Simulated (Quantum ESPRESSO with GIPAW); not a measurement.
## 11B and 17O NMR of B2O3, calculated

Aim: the magnetic shielding of every site in B2O3.

Program: Quantum ESPRESSO with GIPAW 8.0dev (patched build). Level of theory: DFT, PBEsol, plane-wave PAW (pslibrary 1.0.0 recipes), scalar-relativistic, GIPAW; a patched development version of the program. Results are calculated unless marked as measured.

### Step 1. The structure

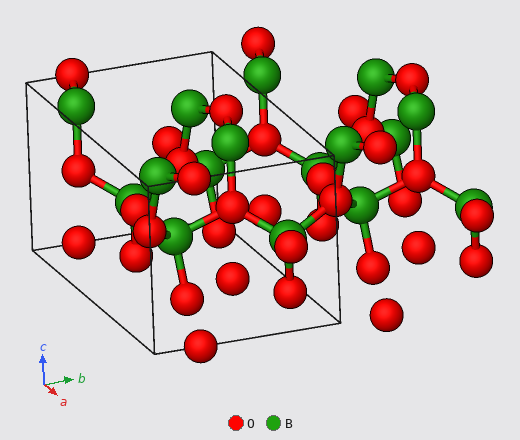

The starting structure, seen from a free direction (oxygen red, boron green). 1×2×1 cells are drawn. This picture shows the conventional cell, with its axes. Bonds to atoms that aren't drawn are left out. Some periodic images of atoms are drawn too.

The cell is an entry of the Crystallography Open Database; it need not be the form that is stable at ambient conditions.

This structure had its atoms relaxed beforehand (DFT, PBEsol, plane-wave PAW (pslibrary 1.0.0 recipes), Quantum ESPRESSO with GIPAW), starting from the database entry, since shieldings follow bond lengths closely.

### Step 2. The SCF step

The shielding is a linear response of the occupied states, which this run provides. It is converged far beyond what an energy needs, since the response uses the wavefunctions themselves. No empty states are asked for: the response is solved without them. The mesh has a spacing of 0.32 Å⁻¹ at most. The PAW files were made with ld1.x from the pslibrary 1.0.0 recipes, with GIPAW reconstruction switched on.

Input file scf.in:

```
&control
  calculation = 'scf'
  prefix = 'x'
  outdir = './tmp/'
  pseudo_dir = './'
/
&system
  ibrav = 0
  nat = 10
  ntyp = 2
  ecutwfc = 55
  ecutrho = 330
  nbnd = 24
/
&electrons
  conv_thr = 1.0d-10
  mixing_beta = 0.7
  electron_maxstep = 100
/
ATOMIC_SPECIES
  O 15.999 O.pbesol-n-kjpaw_psl.1.0.0-gipaw.UPF
  B 10.810 B.pbesol-n-kjpaw_psl.1.0.0-gipaw.UPF
CELL_PARAMETERS angstrom
  3.90150000 -2.30650000 0.00000000
  3.90150000 2.30650000 0.00000000
  0.00000000 0.00000000 4.12900000
ATOMIC_POSITIONS crystal
  O 0.33904290 0.07770154 0.41937759
  O 0.66095710 0.92229846 0.91937759
  O 0.07770154 0.33904290 0.91937759
  O 0.92229846 0.66095710 0.41937759
  O 0.24818600 0.75181400 -0.00174756
  O 0.75181400 0.24818600 0.49825244
  B 0.67536481 0.99454478 0.56779619
  B 0.32463519 0.00545522 0.06779619
  B 0.99454478 0.67536481 0.06779619
  B 0.00545522 0.32463519 0.56779619
K_POINTS automatic
  5 5 5 0 0 0
```

Run with:

```sh
$ mpirun -np 8 pw.x -nk 8 -in scf.in > scf.out
```

Log:

```text
using ibrav=0 with symmetry is DISCOURAGED, use correct ibrav instead

     bravais-lattice index     =            0
     lattice parameter (alat)  =       8.5648  a.u.
     unit-cell volume          =     501.4834 (a.u.)^3
     number of atoms/cell      =           10
     number of atomic types    =            2
     number of electrons       =        48.00
     number of Kohn-Sham states=           24
     kinetic-energy cutoff     =      55.0000  Ry
     charge density cutoff     =     330.0000  Ry
     scf convergence threshold =      1.0E-10
     mixing beta               =       0.7000
     number of iterations used =            8  plain     mixing
     Exchange-correlation= SLA-PW-PSX-PSC
                           (   1   4  10   8   0   0   0)
[...]
O                 6.00    15.99900     O ( 1.00)
     B                 3.00    10.81000     B ( 1.00)

      4 Sym. Ops. (no inversion) found ( 2 have fractional translation)
[...]
number of k points=    27
[...]
Dense  grid:    50823 G-vectors     FFT dimensions: (  50,  50,  48)

     Smooth grid:    27655 G-vectors     FFT dimensions: (  45,  45,  40)

     Check: negative core charge=   -0.000005

     Initial potential from superposition of free atoms

     starting charge      47.9989, renormalised to      48.0000
     Starting wfcs are   40 randomized atomic wfcs

     Self-consistent Calculation

     iteration #  1     ecut=    55.00 Ry     beta= 0.70
     Davidson diagonalization with overlap
     ethr =  1.00E-02,  avg # of iterations =  2.0

     total energy              =    -291.82212033 Ry
     estimated scf accuracy    <       1.47187277 Ry

     iteration #  2     ecut=    55.00 Ry     beta= 0.70
     Davidson diagonalization with overlap
     ethr =  3.07E-03,  avg # of iterations =  5.2

     total energy              =    -292.55706269 Ry
     estimated scf accuracy    <       0.40569509 Ry

     iteration #  3     ecut=    55.00 Ry     beta= 0.70
     Davidson diagonalization with overlap
     ethr =  8.45E-04,  avg # of iterations =  3.5

     total energy              =    -292.64920664 Ry
     estimated scf accuracy    <       0.09596282 Ry

[...]
total energy              =    -292.71593496 Ry
[...]
iteration # 29     ecut=    55.00 Ry     beta= 0.70
     Davidson diagonalization with overlap
     ethr =  5.67E-12,  avg # of iterations =  2.1

     total energy              =    -292.71593496 Ry
     estimated scf accuracy    <          1.6E-09 Ry

     iteration # 30     ecut=    55.00 Ry     beta= 0.70
     Davidson diagonalization with overlap
     ethr =  3.29E-12,  avg # of iterations =  4.6

     End of self-consistent calculation
     [one-electron energies left out]

!    total energy              =    -292.71593496 Ry
     total all-electron energy =     -1098.903803 Ry
     estimated scf accuracy    <          4.6E-11 Ry

     The total energy is the sum of the following terms:
     one-electron contribution =     -59.35690568 Ry
     hartree contribution      =      60.82676598 Ry
     xc contribution           =     -56.66451774 Ry
     ewald contribution        =    -162.57438893 Ry
     one-center paw contrib.   =     -74.94688859 Ry

     convergence has been achieved in  30 iterations
[...]
JOB DONE.
```

Run time: 21 s. Hardware: 8 MPI ranks of INTEL XEON PLATINUM 8581C at 2.30GHz (Emerald Rapids), shared host; peak memory 0.74 GiB.

It converged in 30 cycles to an estimated accuracy of 5e-11 Ry, on 27 irreducible k-points.

### Step 3. Shieldings

A uniform field breaks periodicity, so gipaw.x applies it as a wave of small q and takes the limit. It solves for the first-order states, builds the induced current and gets the field at each nucleus by Biot–Savart; the PAW spheres add what the smooth waves miss near the nuclei. pawproj makes the reconstruction use the PAW data sets' own projectors.

Input file nmr.in:

```
&inputgipaw
  job = 'nmr'
  prefix = 'x'
  tmp_dir = './tmp/'
  restart_mode = 'from_scratch'
  verbosity = 'low'
  q_gipaw = 0.01
  spline_ps = .true.
  conv_threshold = 1.0d-11
  use_nmr_macroscopic_shape = .false.
  pawproj(1) = .true.
  pawproj(2) = .true.
/
```

Run with:

```sh
$ mpirun -np 8 gipaw.x -in nmr.in > nmr.out
```

Log:

```text
[banner, memory and clock lines left out]
[a note of our patched build left out]

     Parallelizing q-star over 1 images

     IMPORTANT: XC functional enforced from input :
     Exchange-correlation= PBESOL
                           (   1   4  10   8   0   0   0)
     Any further DFT definition will be discarded
     Please, verify this is what you really want

     Check: negative core charge=   -0.000005
[...]
alpha_pv=     44.1416 eV

     spline_ps is .false., expect some extrapolation errors

     q-space interpolation up to    66.00 Rydberg

     GIPAW job: nmr
     NMR macroscopic correction: no
[...]
Computing the magnetic susceptibility     isolve=0    ethr=  0.1000E-10
     Starting from scratch
     k-point #    1 of    27      pool #  1    cpu time:       0.7
[...]
End of magnetic susceptibility calculation

     f-sum rule (1st term):
           -44.8241          0.0000          0.0000
             0.0000        -44.8240          0.0000
             0.0000          0.0000        -44.8372

     f-sum rule (2nd term):
            -0.9745          0.0000          0.0000
             0.0000         -0.9747          0.0000
             0.0000          0.0000         -0.9614

     f-sum rule (should be   -45.7958):
           -45.7986          0.0000          0.0000
             0.0000        -45.7986          0.0000
             0.0000          0.0000        -45.7986

[... susceptibilities left out ...]
     Contributions to the NMR chemical shifts: -------------------------------

     Macroscopic shape contribution in ppm:                    0.00
             0.0000          0.0000          0.0000
             0.0000          0.0000          0.0000
             0.0000          0.0000          0.0000

     Core contribution in ppm:

     Atom  1  O   pos: (  0.358743 -0.132998  0.382061)  core sigma:         270.50
     Atom  2  O   pos: (  1.362903  0.132998  0.837570)  core sigma:         270.50
     Atom  3  O   pos: (  0.358743  0.132998  0.837570)  core sigma:         270.50
     Atom  4  O   pos: (  1.362903 -0.132998  0.382061)  core sigma:         270.50
     Atom  5  O   pos: (  0.860823  0.256298 -0.001592)  core sigma:         270.50
     Atom  6  O   pos: (  0.860823 -0.256298  0.453917)  core sigma:         270.50
     Atom  7  B   pos: (  1.437497  0.162432  0.517273)  core sigma:         164.77
     Atom  8  B   pos: (  0.284150 -0.162432  0.061764)  core sigma:         164.77
     Atom  9  B   pos: (  1.437497 -0.162432  0.061764)  core sigma:         164.77
     Atom 10  B   pos: (  0.284150  0.162432  0.517273)  core sigma:         164.77

     Bare contribution in ppm:

     Atom  1  O   pos: (  0.358743 -0.132998  0.382061)  bare sigma:          49.84
[...]
Atom  2  O   pos: (  1.362903  0.132998  0.837570)  bare sigma:          49.84
[...]
Atom  3  O   pos: (  0.358743  0.132998  0.837570)  bare sigma:          49.84
[...]
Atom  4  O   pos: (  1.362903 -0.132998  0.382061)  bare sigma:          49.84
[...]
Atom  5  O   pos: (  0.860823  0.256298 -0.001592)  bare sigma:          48.87
[...]
Atom  6  O   pos: (  0.860823 -0.256298  0.453917)  bare sigma:          48.87
[...]
Atom  7  B   pos: (  1.437497  0.162432  0.517273)  bare sigma:         -48.03
[...]
Atom  8  B   pos: (  0.284150 -0.162432  0.061764)  bare sigma:         -48.03
[...]
Atom  9  B   pos: (  1.437497 -0.162432  0.061764)  bare sigma:         -48.03
[...]
Atom 10  B   pos: (  0.284150  0.162432  0.517273)  bare sigma:         -48.03
[...]
Diamagnetic contribution in ppm:

     Atom  1  O   pos: (  0.358743 -0.132998  0.382061)  dia sigma:          18.62
[...]
Atom  2  O   pos: (  1.362903  0.132998  0.837570)  dia sigma:          18.62
[...]
Atom  3  O   pos: (  0.358743  0.132998  0.837570)  dia sigma:          18.62
[...]
Atom  4  O   pos: (  1.362903 -0.132998  0.382061)  dia sigma:          18.62
[...]
Atom  5  O   pos: (  0.860823  0.256298 -0.001592)  dia sigma:          18.68
[...]
Atom  6  O   pos: (  0.860823 -0.256298  0.453917)  dia sigma:          18.68
[...]
Atom  7  B   pos: (  1.437497  0.162432  0.517273)  dia sigma:           2.95
[...]
Atom  8  B   pos: (  0.284150 -0.162432  0.061764)  dia sigma:           2.95
[...]
Atom  9  B   pos: (  1.437497 -0.162432  0.061764)  dia sigma:           2.95
[...]
Atom 10  B   pos: (  0.284150  0.162432  0.517273)  dia sigma:           2.95
[...]
Paramagnetic contribution in ppm:

     Atom  1  O   pos: (  0.358743 -0.132998  0.382061)  para sigma:          50.56
[...]
Atom  2  O   pos: (  1.362903  0.132998  0.837570)  para sigma:          50.56
[...]
Atom  3  O   pos: (  0.358743  0.132998  0.837570)  para sigma:          50.56
[...]
Atom  4  O   pos: (  1.362903 -0.132998  0.382061)  para sigma:          50.56
[...]
Atom  5  O   pos: (  0.860823  0.256298 -0.001592)  para sigma:          44.84
[...]
Atom  6  O   pos: (  0.860823 -0.256298  0.453917)  para sigma:          44.84
[...]
Atom  7  B   pos: (  1.437497  0.162432  0.517273)  para sigma:         -30.35
[...]
Atom  8  B   pos: (  0.284150 -0.162432  0.061764)  para sigma:         -30.35
[...]
Atom  9  B   pos: (  1.437497 -0.162432  0.061764)  para sigma:         -30.35
[...]
Atom 10  B   pos: (  0.284150  0.162432  0.517273)  para sigma:         -30.35
[...]
Paramagnetic US occ-occ contribution in ppm:

     Atom  1  O   pos: (  0.358743 -0.132998  0.382061)  para_oo sigma:          -0.35
[...]
Atom  2  O   pos: (  1.362903  0.132998  0.837570)  para_oo sigma:          -0.35
[...]
Atom  3  O   pos: (  0.358743  0.132998  0.837570)  para_oo sigma:          -0.35
[...]
Atom  4  O   pos: (  1.362903 -0.132998  0.382061)  para_oo sigma:          -0.35
[...]
Atom  5  O   pos: (  0.860823  0.256298 -0.001592)  para_oo sigma:          -0.35
[...]
Atom  6  O   pos: (  0.860823 -0.256298  0.453917)  para_oo sigma:          -0.35
[...]
Atom  7  B   pos: (  1.437497  0.162432  0.517273)  para_oo sigma:          -0.14
[...]
Atom  8  B   pos: (  0.284150 -0.162432  0.061764)  para_oo sigma:          -0.14
[...]
Atom  9  B   pos: (  1.437497 -0.162432  0.061764)  para_oo sigma:          -0.14
[...]
Atom 10  B   pos: (  0.284150  0.162432  0.517273)  para_oo sigma:          -0.14
[...]
Paramagnetic US L_R Q_R contribution in ppm:

     Atom  1  O   pos: (  0.358743 -0.132998  0.382061)  para_lq sigma:        -199.61
[...]
Atom  2  O   pos: (  1.362903  0.132998  0.837570)  para_lq sigma:        -199.61
[...]
Atom  3  O   pos: (  0.358743  0.132998  0.837570)  para_lq sigma:        -199.61
[...]
Atom  4  O   pos: (  1.362903 -0.132998  0.382061)  para_lq sigma:        -199.61
[...]
Atom  5  O   pos: (  0.860823  0.256298 -0.001592)  para_lq sigma:        -199.17
[...]
Atom  6  O   pos: (  0.860823 -0.256298  0.453917)  para_lq sigma:        -199.17
[...]
Atom  7  B   pos: (  1.437497  0.162432  0.517273)  para_lq sigma:          -3.38
[...]
Atom  8  B   pos: (  0.284150 -0.162432  0.061764)  para_lq sigma:          -3.38
[...]
Atom  9  B   pos: (  1.437497 -0.162432  0.061764)  para_lq sigma:          -3.38
[...]
Atom 10  B   pos: (  0.284150  0.162432  0.517273)  para_lq sigma:          -3.38
[...]
Total NMR chemical shifts in ppm: ---------------------------------------
     (adopting the Simpson convention for anisotropy and asymmetry)-----------

     Atom  1  O   pos: (  0.358743 -0.132998  0.382061)  Total sigma:         189.56
           191.6939        -11.6364         -4.5019
            -9.3850        191.8170          2.2287
             4.5922          1.2407        185.1748

     O       1    anisotropy:     19.18    eta:    0.3589
[...]
Atom  2  O   pos: (  1.362903  0.132998  0.837570)  Total sigma:         189.56
[... its tensor is left out ...]
     Atom  3  O   pos: (  0.358743  0.132998  0.837570)  Total sigma:         189.56
[... its tensor is left out ...]
     Atom  4  O   pos: (  1.362903 -0.132998  0.382061)  Total sigma:         189.56
[... its tensor is left out ...]
     Atom  5  O   pos: (  0.860823  0.256298 -0.001592)  Total sigma:         183.37
           164.7190          0.0000          0.0000
             0.0000        192.8437        -10.4222
            -0.0000         -1.4728        192.5390

     O       5    anisotropy:    -27.97    eta:    0.6381
[...]
Atom  6  O   pos: (  0.860823 -0.256298  0.453917)  Total sigma:         183.37
[... its tensor is left out ...]
     Atom  7  B   pos: (  1.437497  0.162432  0.517273)  Total sigma:          85.82
            99.2099          8.7291         -4.5468
             2.3324         78.5675         -2.2018
            -1.5729         -1.4969         79.6818

     B       7    anisotropy:     22.99    eta:    0.1861
[...]
Atom  8  B   pos: (  0.284150 -0.162432  0.061764)  Total sigma:          85.82
[... its tensor is left out ...]
     Atom  9  B   pos: (  1.437497 -0.162432  0.061764)  Total sigma:          85.82
[... its tensor is left out ...]
     Atom 10  B   pos: (  0.284150  0.162432  0.517273)  Total sigma:          85.82
[... its tensor is left out ...]
```

It took 2.3 min on 8 MPI ranks; peak memory 0.59 GiB.

The f-sum rule is met to 0.0028 of 45.8 (0.006 %). Converged shieldings require that this miss be small, but a small miss does not prove them.

From the symmetric part of each tensor, with principal values σ11 ≤ σ22 ≤ σ33: σ_iso is their mean, the span is σ33 − σ11 and the skew 3(σ_iso − σ22)/span. (gipaw.x prints an anisotropy in another convention.)

| site | atom no. | atoms in cell | σ_iso (ppm) | span (ppm) | skew |
| --- | --- | --- | --- | --- | --- |
| O(1) | 1 | 4 | 189.6 | 21.5 | 0.57 |
| O(2) | 5 | 2 | 183.4 | 33.9 | -0.30 |
| B | 7 | 4 | 85.8 | 24.4 | 0.77 |

The macroscopic shape term is switched off. For a spherical sample the valence susceptibility of this run would add about 10 ppm to every site, a rough estimate, since the susceptibility converges slowly and lacks part of the PAW terms. Differences within the crystal don't depend on it, but shieldings of different compounds can't be compared to better than a few ppm without it.

In this run the largest span is that of O(2) (site symmetry m), with principal values 164.7, 186.7 and 198.6 ppm.

How the isotropic values are made up (ppm). The core part is that of the free atom's core; bare is the current of the smooth valence states; the last two are what the PAW spheres add to the diamagnetic and the paramagnetic current:

| site | core | bare | reconstruction, dia | reconstruction, para |
| --- | --- | --- | --- | --- |
| O(1) | 270.5 | 49.8 | 18.6 | -149.4 |
| O(2) | 270.5 | 48.9 | 18.7 | -154.7 |
| B | 164.8 | -48.0 | 3.0 | -33.9 |

11B and 17O also have a quadrupolar coupling here. It is not given: on PAW files the efg job of this gipaw.x leaves out the augmentation charge of neighbouring atoms and can miss by tens of per cent.

### Step 4. NMR parameters by site

A shielding is counted from the bare nucleus and a shift from a reference compound, with the opposite sign. Here the reference is a mean over several measured solids, with the slope held at one.

Reference lines, from the same functional and files: 11B: δ = (95.8 − σ), zero at BF3.Et2O, fitted to 4 measured values, from BN, Ca(BH4)2 and LiBH4, with a scatter of 2.2 ppm r.m.s., with σ taken with the shape term of a sphere (10.4 ppm here). Kinds of site that fitted badly were split off after the misses were seen, so the scatter is that of the points kept.

Covalently bonded atoms count as neighbours within 1.18 times the sum of their radii. Otherwise a cation's neighbours lie within 1.2 times its shortest bond (1.3 for large cations, each anion's radius taken off where they differ), and an anion's are the cations that count it.

| site | atom no. | atoms in cell | surroundings | bonds (Å) | δ_iso (ppm) |
| --- | --- | --- | --- | --- | --- |
| O(1) | 1 | 4 | tricluster; 3 neighbours | 1.50 to 1.51 | - |
| O(2) | 5 | 2 | bridging B-O-B, 138° | 1.381 | - |
| B | 7 | 4 | BO4 | 1.38 to 1.51 | -0.4 |

By surroundings the O shieldings are bridging B-O-B: 183.4; tricluster: 189.6 ppm.

### Step 5. Outcome

| Quantity | Value |
| --- | --- |
| 11B shift | -0.4 ppm |
| 17O shielding without shape term | 183.4, 189.6 ppm |

11B has one site (BO4), with isotropic shift -0.4 ppm. No sound run at another cutoff or mesh is at hand, so convergence rests on the f-sum rule and on experience with these files. This build of gipaw.x prints that it is not audited and that its numbers are no references by themselves. It also reports spline_ps as false although the input sets it; why was not traced. pw.x warned of eigenvalues not converged in some cycles of 1 ground-state run, which then met the threshold.

[Banner, clock, file and message-heading lines were taken out of the pw.x and gipaw.x logs.]

[Logs are printed without paths, hosts, clocks, repeated set-up lines and the standing remarks that a program may print on its own settings, such as how far it seeks lower states.]

[Hosts, paths, dates, database ids (printed as entryN), source tags and the programs' standing remarks are cut or masked in the printed files.]

[Where no reference line passes its bar on scatter, no shift is given, so a measured shift of this compound may stand uncompared.]
